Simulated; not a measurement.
**Run report: HCl, geometry relaxation**

- system: HCl
- method: RKS PBE0-D4/def2-TZVP

Figures and captions count atoms from 1; the log counts them from 0 in places.

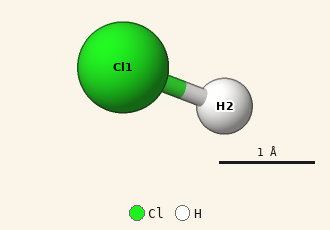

Fig. 1: The input geometry (ball-and-stick view, seen at a tilt; atoms are numbered from 1 in the order of the input). Bond lengths as drawn: Cl–H 1.28 Å.

**The input**
```yaml
crystal:
  periodic: [false, false, false]
  atoms:
    - {symbol: Cl, position_ang: [0.229796, 1.887690, 2.658448]}
    - {symbol: H, position_ang: [-0.582002, 1.712030, 1.678279]}
basis:
  gaussian: {orbitals: def2-TZVP}
hamiltonian: {xc: pbe0, dispersion: d4}
relax: {f_tol: 0.005, max_steps: 200}
```

Run as:
```bash
dft run in.yaml --threads 8 --pin off --events-out ev --progress --plain --max-ram 19148MiB
```

**Output**
```
Functional definition: PBE0
  name "PBE0"
  cite "Adamo & Barone, J. Chem. Phys. 110, 6158 (1999) doi:10.1063/1.478522"
  cite "Perdew, Burke & Ernzerhof, Phys. Rev. Lett. 77, 3865 (1996) doi:10.1103/PhysRevLett.77.3865"
  parent pbe
  parameter a = 0.25
  parameter kappa = 0.804
  parameter beta = 0.06672455060314922
  exchange = (1 - a)*pbe_x(kappa = kappa, mu = beta*pi^2/3) + a*exact_x
  correlation = pbe_c(beta = beta)
312 factors; their error is unknown
mean field evaluation 1: about -12535.0591 eV, gradient 9.4e0 eV
mean field evaluation 2: about -12535.1397 eV, gradient 8.7e0 eV
mean field evaluation 4: about -12535.2773 eV, gradient 2.2e-1 eV
mean field evaluation 8: about -12535.3159 eV, gradient 5.7e-4 eV
mean field -12535.31589838 eV, -460.6643625232 hartree, gradient 4.2e-5 eV, S^2 0.000000; 0 other end points of the search recorded, 0 dependent functions left out
the calculation of the forces begins
reference -12535.31591376 eV, -460.6643630882 hartree; 9, 9 occupied and 34, 34 virtual orbitals, 312 factors
relax step   1: F+E_penalty+E_count = -12535.32048094 eV  Δ(F+E_penalty+E_count) = +0.000e0 eV  max|allowed force component| = 1.431e-1 eV/Å  Δτ_max = 0.0000 Å  (21 SCF iters, accepted)
these checks for a lower state are left out or cut short: starts, cluster_reference, orbital_swaps, neighbouring_geometries, increment
312 factors; their error is unknown
mean field evaluation 16: about -12535.3164 eV, gradient 9.5e-6 eV
mean field -12535.31636530 eV, -460.6643796821 hartree, gradient 9.9e-6 eV, S^2 0.000000; 0 other end points of the search recorded, 0 dependent functions left out
the calculation of the forces begins
reference -12535.31638066 eV, -460.6643802465 hartree; 9, 9 occupied and 34, 34 virtual orbitals, 312 factors
relax step   2: F+E_penalty+E_count = -12535.32094509 eV  Δ(F+E_penalty+E_count) = -4.642e-4 eV  max|allowed force component| = 5.838e-2 eV/Å  Δτ_max = 0.0018 Å  (26 SCF iters, accepted)
these checks for a lower state are left out or cut short: starts, cluster_reference, orbital_swaps, neighbouring_geometries, increment
312 factors; their error is unknown
mean field -12535.31645842 eV, -460.6643831041 hartree, gradient 1.0e-5 eV, S^2 0.000000; 0 other end points of the search recorded, 0 dependent functions left out
the calculation of the forces begins
reference -12535.31647376 eV, -460.6643836680 hartree; 9, 9 occupied and 34, 34 virtual orbitals, 312 factors
relax step   3: F+E_penalty+E_count = -12535.32103631 eV  Δ(F+E_penalty+E_count) = -9.121e-5 eV  max|allowed force component| = 5.649e-4 eV/Å  Δτ_max = 0.0012 Å  (25 SCF iters, accepted)
312 factors; their error is unknown
mean field evaluation 32: about -12535.1426 eV, gradient 8.7e0 eV
```

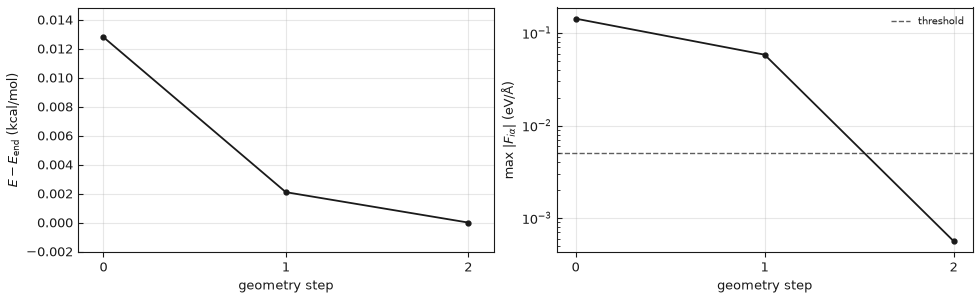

Fig. 2: Progress of the relaxation, step by step (the first geometry is step 0 here and step 1 in the log). The atoms keep their places after the best rigid fit (all moves are under 0.005 Å). Among the contacts that change: Cl1–H2 1.285 → 1.279 Å. Over 2 geometry steps the energy falls by 0.01 kcal/mol. Largest force component: 0.14 eV/Å at the start, 0.00056 eV/Å at the end. (Atoms are counted from 1 in the order of the input.)

```
mean field -12535.31645842 eV, -460.6643831041 hartree, gradient 1.0e-5 eV, S^2 0.000000; 1 other end points of the search recorded, 0 dependent functions left out
the calculation of the forces begins
reference -12535.31647376 eV, -460.6643836680 hartree; 9, 9 occupied and 34, 34 virtual orbitals, 312 factors
Total energy: -12535.32105165 eV, -460.6645519024 hartree
Atom 0 at     0.227928     1.887286     2.656193 Å, force     0.000468     0.000101     0.000565 eV/Å
Atom 1 at    -0.580134     1.712434     1.680534 Å, force    -0.000468    -0.000101    -0.000565 eV/Å
Dipole moment:    -0.165935    -0.035906    -0.200351 e Å
```

**Trajectory as extended XYZ (Å, eV, eV/Å), 3 frames, from step=1 to step=3**
```
2
Properties=species:S:1:pos:R:3:forces:R:3 step=1 energy=-12535.32048
Cl    0.2298    1.8877    2.6584   -0.1185  -0.0257  -0.1431
H    -0.5820    1.7120    1.6783    0.1185   0.0257   0.1431
2
Properties=species:S:1:pos:R:3:forces:R:3 step=2 energy=-12535.32094
Cl    0.2287    1.8875    2.6571   -0.0484  -0.0105  -0.0584
H    -0.5809    1.7123    1.6796    0.0484   0.0105   0.0584
2
Properties=species:S:1:pos:R:3:forces:R:3 step=3 energy=-12535.32104
Cl    0.2279    1.8873    2.6562    0.0005   0.0001   0.0006
H    -0.5801    1.7124    1.6805   -0.0005  -0.0001  -0.0006
```

**Results in brief**

| quantity | value |
| --- | --- |
| outcome | converged |
| total energy | −12535.3211 eV |
| mean-field energy | −12535.3165 eV |
| dispersion energy | −0.0046 eV |
| SCF solution under orbital rotations | stable |
| largest force (length of the vector) at the end | 0.001 eV/Å |
| dipole moment | 1.26 D |
| hardware | 8 threads of Intel Xeon, 31 GiB of memory available, shared host |
| peak memory | 0.54 GiB |

Timing: the PBE0-D4/def2-TZVP relaxation behind this (2 atoms in its input) needed 0.3 s on 8 threads of Intel Xeon 6975P-C. The machine was shared, and the program was a development build.
